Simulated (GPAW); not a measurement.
GaS, treated twice.

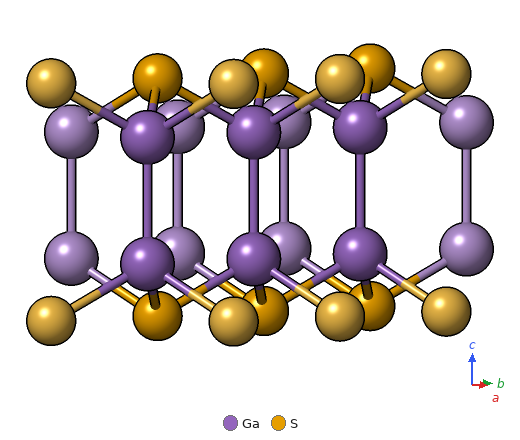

The structure (gallium purple, sulfur orange). 1×3×1 cells are drawn. Some periodic images of atoms are drawn too.

The cell holds 4 atoms: 2 Ga and 2 S. Cell: a = 3.585 Å, b = 3.585 Å, c = 15.700 Å, α = 90.0°, β = 90.0°, γ = 120.0°. It derives from GaS. Vacuum lies along c.

```
Ga S
1.0
     3.58500    0.00000    0.00000
    -1.79250    3.10470    0.00000
     0.00000    0.00000   15.70000
Ga S
2 2
Direct
  0.66667 0.33333 0.42102
  0.66667 0.33333 0.57898
  0.33333 0.66667 0.35191
  0.33333 0.66667 0.64809
```

The first (GPAW, one-shot HSE06 on LDA, PAW, 12×12×1 mesh, static) moved the gap on the mesh from 2.43 eV to 3.35 eV.

What gap does the second give (GPAW, G0W0 on LDA, extrapolated in the cutoff, PAW, 12×12×1 mesh, screening to 80 eV, full frequency, Hilbert transform)?

4.06 eV, that is +0.71 eV from the first. The hybrid holds a fixed share of exchange, while G0W0 computes the screening of this system.

These stock PAW sets were not made for GW; the filled d or f shell of Ga lies in the frozen core, which bears on start and correction.

In the G0W0, extrapolated in the cutoff run levels were corrected at 3 k points alone, so a gap called «on the mesh» is the least over those, and an edge elsewhere would be missed.

Measured cost of this study's runs, whether or not they are used above (GPAW, GaS, 4 atoms, k-mesh 12×12×1, cutoff 450 eV), all on 4 MPI ranks of Arm Neoverse V2, shared host:

| run | level | bands | screening cutoff | frequencies | wall time |
| --- | --- | --- | --- | --- | --- |
| SCF | LDA | – | – | – | 8.4 s |
| states at fixed density | LDA | 293 | – | – | 4 min |
| hybrid levels | HSE06 on LDA | – | – | – | 6 s |
| G0W0 | LDA | – | 80 eV | full frequency | 24 min |

Each time is that of one step. Some steps read the files of earlier runs, which need not all be listed here.

[Paths, hosts, dates, memory and timing lines, banners, echoed tables and standing remarks are left out of the program output.]

[Logs are printed without paths, hosts, clocks, repeated set-up lines and the standing remarks that a program may print on its own settings, such as how far it seeks lower states.]

[Runs of the session that timed out or met a known fault of the program may be left out.]

[Hosts, paths, dates, database ids (printed as entryN), source tags and the programs' standing remarks are cut or masked in the printed files.]
